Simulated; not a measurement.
# ZnO (P6_3mc): Li_i (void), q = +1, part 2 of 2

Wanted: the geometry of Li_i (void) at charge +1 in ZnO (P6_3mc), and the states that it brings. We take a cell of 72 host atoms with 1 Li put in.

Plane-wave PAW DFT, r2SCAN; relaxation and single points of a defect supercell at fixed charge in a uniform background.

So far: Starting point; Geometry, r2SCAN.

## (3) Single point

Level of this step: plane-wave PAW DFT, r2SCAN; single point of a charged defect supercell on the structure relaxed with r2SCAN; PAW set soft_1.

Defect states can disperse in a cell of this size, so the energy is taken again at a 2×2×2 shifted mesh, on the relaxed structure. This run also reports how far each state near the gap is spread.

The sampling is now a 2×2×2 shifted mesh.

qp1.point/input.yaml

```yaml
crystal:
  checkpoint: "../qp1.relax.run"
  host: checkpoint
total_charge: 1
basis:
  ecutwfc: 500
  xc_grid: 2
hamiltonian:
  xc: r2scan
  pseudopotentials: { kind: paw, paw: { folder: soft_1 } }
kpoints:
  mp_grid: { grid: [2, 2, 2], shift: [0.5, 0.5, 0.5] }
scf:
  occupations: { method: fermi_dirac, width: 0.01 }
  max_iter: 80
output:
  forces: true
  eigenvalues: true
  charged_corrections:
    epsilon: [5.3, 5.3, 5.34]
    static_epsilon: [10.07, 10.07, 10.93]
    defect_position: [0.666667, 0.666667, 0.095078]
  eigenstates: { localisation: true }
  populations: true
  band_densities: [{ bands: [v1, v1] }, { bands: [c1, c1] }]
  write_density: true
  write_potential: true
  volumetric_format: npy
checkpoint:
  read: "../qp1.relax.run"
  write: "../qp1.point.run"
  compress: false
  write_wavefunctions: false
  write_every: 100000
```

Launch:

```bash
dft run input.yaml --threads 4 --pin off --max-ram 15073MiB --backend cpu --events-out ev --progress --plain --runs-dir out
```

Numbers of over 12 decimals in the logs are rounded to 6 here.

The log of the run:

```text
[...]
crystal.checkpoint: the structure is that of <dir>, a `relax` run, at its step 7: its result, under r2scan at a charge of 1 e; 73 atoms read, 0 with a starting moment; crystal.structure_sha256 for this input is
[...]
Crystal: 73 atoms, lattice volume = 850.248 Å³
Basis set: ecut = 500 eV, 21561 PW (Γ), exchange–correlation on 144×144×160 points (8 copies of the dense FFT grid, shifted against one another)
Bands: 398, of which v1, the nominal top of the filled ones, is band 325 counted from 1 (324 counted from 0)
Symmetry: 1 space group operations
[...]
k-points: 4 of 8 (time reversal used)
[...]
SCF iter   7: F=-140431.902767 eV  HF=-140431.902767 eV  |F-HF|=5.48e-8  |Δ(HF+E_count)|=   4.47e-8  Δρ=3.58e-6  dr2=8.29e-8  dr2_τ=5.57e-9  ethr=1.54e-11  ⟨swp⟩=6.0  Hψ=10360  notcnv=0
SCF 1 converged in 7 iterations: F = -140431.902767 eV  dr2 = 8.29e-8
[...]
SCF converged after 7 iterations
Free energy (F): -140431.902767 eV
[...]
Internal energy: -140431.902767 eV  (E = F + TS)
E sigma→0 (E₀):  -140431.902767 eV
Fermi energy:    7.960479 eV
[...]
--- Forces (eV/Å), atoms counted from 1 ---
  atom   1  Zn    -0.00843830     0.00278346     0.00591385
  atom   2  Zn     0.01138118    -0.00388380     0.00386352
  [... 31 atoms left out ...]
  atom  34  Zn     0.00443980    -0.00236834    -0.00176869
  [... 1 atom left out ...]
  atom  36  O      0.01193776    -0.00530945    -0.01342893
  [... 2 atoms left out ...]
  atom  39  O     -0.00285906     0.00122027    -0.00344450
  [... 7 atoms left out ...]
  atom  47  O      0.00562689    -0.00396231     0.00068833
  [... 10 atoms left out ...]
  atom  58  Zn     0.00933049    -0.00184103     0.00380395
  [... 1 atom left out ...]
  atom  60  O     -0.00053664     0.00826136    -0.00870732
  [... 5 atoms left out ...]
  atom  66  Zn     0.00746695    -0.00115411     0.00042859
  [... 1 atom left out ...]
  atom  68  O      0.01700543    -0.00495379    -0.01175019
  [... 2 atoms left out ...]
  atom  71  O     -0.00202027     0.00165218    -0.00652855
  [... 1 atom left out ...]
  atom  73  Li    -0.02156175     0.00323243     0.01724125
  max |Σ_I F_I| component: 4.43e-3 eV/Å
[...]
F Makov-Payne    = n/a  (the rows are of the electrons' constant alone; dft place-levels tells what screens the charge)
[...]
--- Band table (eV) ---
[...]
[... further k-points left out ...]
--- Löwdin populations: 73 sites ---
  site symbol       q [e]
     0     Zn     10.5148
     1     Zn     10.5115
  [... 31 atoms left out ...]
    33     Zn     10.5228
  [... 1 atom left out ...]
    35      O      7.3131
  [... 2 atoms left out ...]
    38      O      7.3043
  [... 7 atoms left out ...]
    46      O      7.3044
  [... 10 atoms left out ...]
    57     Zn     10.5230
  [... 1 atom left out ...]
    59      O      7.3134
  [... 5 atoms left out ...]
    65     Zn     10.5229
  [... 1 atom left out ...]
    67      O      7.3133
  [... 2 atoms left out ...]
    70      O      7.3043
  [... 1 atom left out ...]
    72     Li      2.2911
  spilling = 0.009168 (of n_electrons = 650.000000)
--- Band densities, each state counted as filled ---
  window                                       electrons  max residual (eV)  cut levels
  bands: [v1, v1]                               2.000000             1.3e-9           0
  bands: [c1, c1]                               2.000000             2.5e-5           0
```

The job ended after 3.2 min (4 threads of Arm Neoverse V1, shared host; peak memory 7.4 GiB).

Under r2SCAN at a 2×2×2 shifted mesh the largest force component on this structure is 0.02 eV/Å.

From eigenstates.tsv, first k-point; energies on the run's zero. The participation number counts the atoms that a state is spread over, of 73; bands count from 0.

| spin | band | energy (eV) | occupation | participation | largest share on | share |
| --- | --- | --- | --- | --- | --- | --- |
| both | 319 | 6.520 | 2.00 | 54.5 | O19 | 0.04 |
| both | 320 | 6.562 | 2.00 | 47.4 | O16 | 0.04 |
| both | 321 | 6.578 | 2.00 | 54.0 | O64 | 0.04 |
| both | 322 | 6.593 | 2.00 | 55.9 | O48 | 0.04 |
| both | 323 | 6.719 | 2.00 | 58.0 | O7 | 0.03 |
| both | 324 | 6.799 | 2.00 | 55.0 | O8 | 0.04 |
| both | 325 | 9.589 | 0.00 | 72.0 | O4 | 0.02 |
| both | 326 | 10.448 | 0.00 | 59.6 | Zn9 | 0.03 |
| both | 327 | 10.474 | 0.00 | 60.0 | Zn33 | 0.02 |
| both | 328 | 10.751 | 0.00 | 71.3 | O15 | 0.02 |
| both | 329 | 11.369 | 0.00 | 58.4 | O15 | 0.03 |

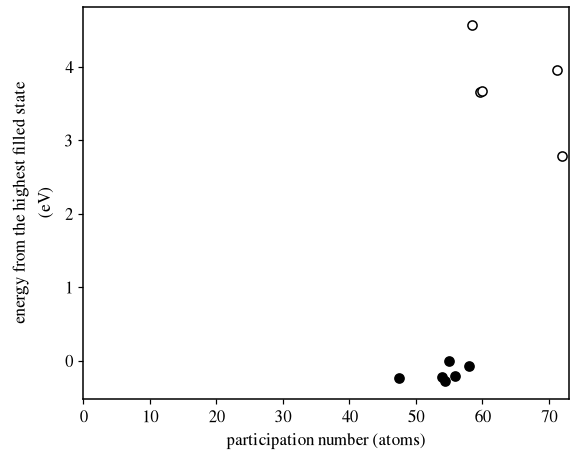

States next to the filling edge at the first k-point: energy against spread. Filled marks are occupied, open marks empty.

Under r2SCAN at the first k-point of a 2×2×2 shifted mesh, the highest filled state is spread over 55 of 73 atoms, and the lowest empty one, 2.79 eV above it, is spread over 72 of 73 atoms.

Löwdin populations of the atoms near the centre, and their excess over far atoms of the same element, which can also hold differences between inequivalent host sites (the log counts sites from 0):

| atom | distance from the centre (Å) | electrons | excess |
| --- | --- | --- | --- |
| Li73 | 0.25 | 2.291 | - |
| O36 | 2.01 | 7.313 | 0.003 |
| O68 | 2.02 | 7.313 | 0.003 |
| O60 | 2.02 | 7.313 | 0.003 |
| Zn34 | 2.27 | 10.523 | 0.009 |
| Zn58 | 2.27 | 10.523 | 0.009 |
| Zn66 | 2.27 | 10.523 | 0.009 |
| O39 | 2.41 | 7.304 | -0.006 |

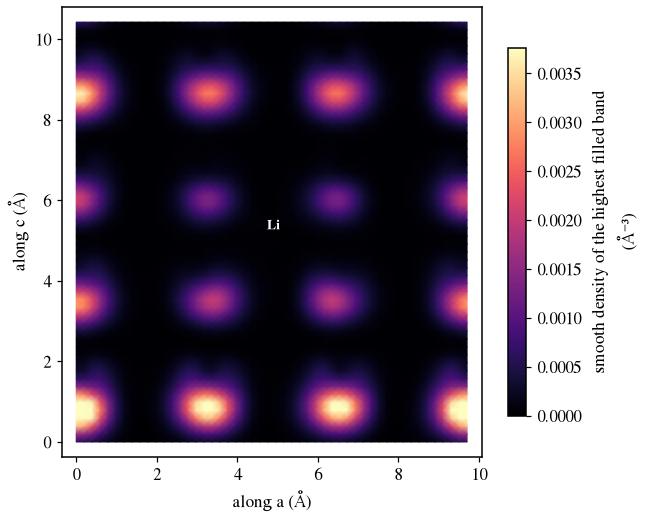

Smooth density of the highest filled band in the ac plane at fractional y = 0.667, through the centre, with atoms of Li within 0.45 Å of it.

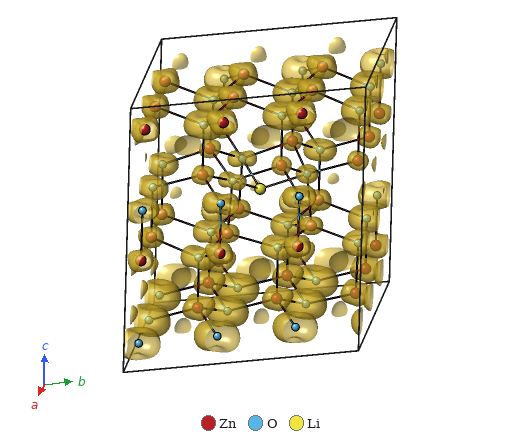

Surface of smooth density of the highest filled band = 0.0078 Å⁻³, which holds about 70 % of the integral of its size. Bonds to atoms that aren't drawn are left out.

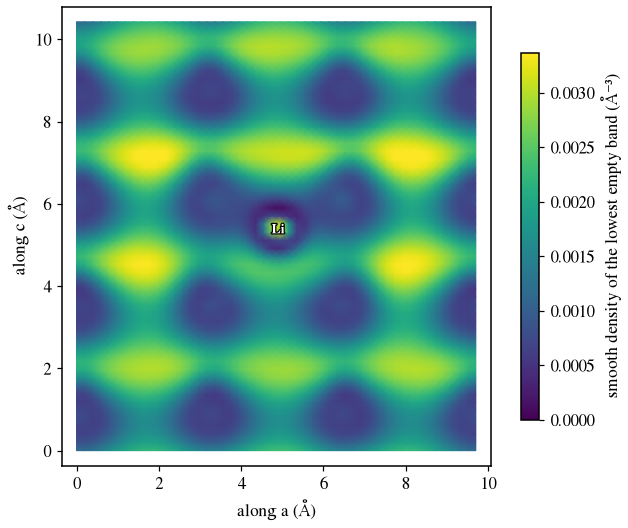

Smooth density of the lowest empty band in the ac plane at fractional y = 0.667, through the centre, with atoms of Li within 0.45 Å of it.

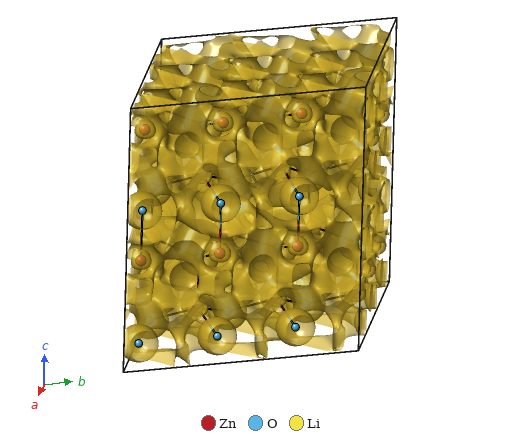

Surface of smooth density of the lowest empty band = 0.002 Å⁻³, which holds about 70 % of the integral of its size. Bonds to atoms that aren't drawn are left out.

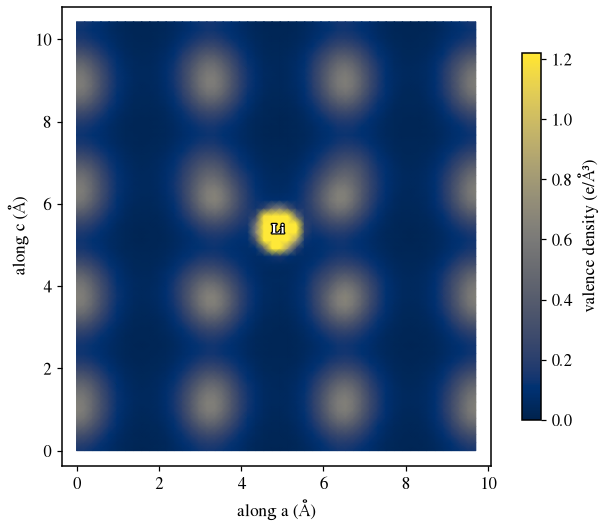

Valence density in the ac plane at fractional y = 0.667, through the centre, with atoms of Li within 0.45 Å of it. It is the smooth field of the valence electrons, not physical close to the nuclei.

From the caveats of place-levels on the r2SCAN run of this state at a 2×2×2 shifted mesh, each cut to its opening words:

- charge +1: it parts from the run at its places by a charge that spreads by about 4.1 Å along one vector (1.5 Å or more is wide), by its potential at epsilon [5.3, 5.3, [...]
- charge +1: its displacements don't fall off away from the defect: farther atoms stand 0.032 Å off the host's places

## (4) What came out

```
charge                                                                 : +1
total moment                                                           : none, the run has no spin polarisation
energy gained in the first finished relaxation of this state as set up : 2.23 eV, from the start as set up
largest displacement from the places given at the start                : 0.24 Å
neighbours of Li73                                                     : O 1.91, O 1.92, O 1.92, Zn 2.39, Zn 2.40, Zn 2.40, Zn 2.45, Zn 2.46, Zn 2.46 Å
highest filled state at the first k-point                              : spread over 55 of 73 atoms
lowest empty state at the first k-point                                : 2.79 eV above it, spread over 72 of 73 atoms
```

**Reading.** At charge +1 the cell relaxes by 2.23 eV from its start (a figure that depends in part on that start) in its first finished relaxation; after the last one (r2SCAN) atoms stand up to 0.24 Å from the places given at the start; at the first k-point the highest filled state is spread over 55 of 73 atoms and the lowest empty one lies 2.79 eV above it. place-levels (r2SCAN) holds charge +1 at 0 μB, and puts (+1/0) at 1.25 eV (with band filling) above the valence top, with a gap of 1.23 eV. The energy fell by 2.227 eV from the randomly displaced start; against the sites as typed, Li73 ends farthest off, by 0.24 Å, once the mean shift is taken out. Against a neutral run at the same places, place-levels reads the difference in charge as wide (4.06 Å where it is widest against the cell, wide from 1.46 Å); the carrier so read can be that of either run. Limits: r2SCAN makes the gap too small and tends to spread out bound carriers.

[Logs are printed without paths, hosts, clocks, repeated set-up lines and the standing remarks that a program may print on its own settings, such as how far it seeks lower states.]

[Hosts, paths, dates, database ids (printed as entryN), source tags and the programs' standing remarks are cut or masked in the printed files.]

[A defect's name tells the site on which it was built; relaxed atoms can leave that site.]

[For some hosts the program warned that the k-mesh of the response run may be too coarse for force constants and the static dielectric constant; such warnings are not shown here.]
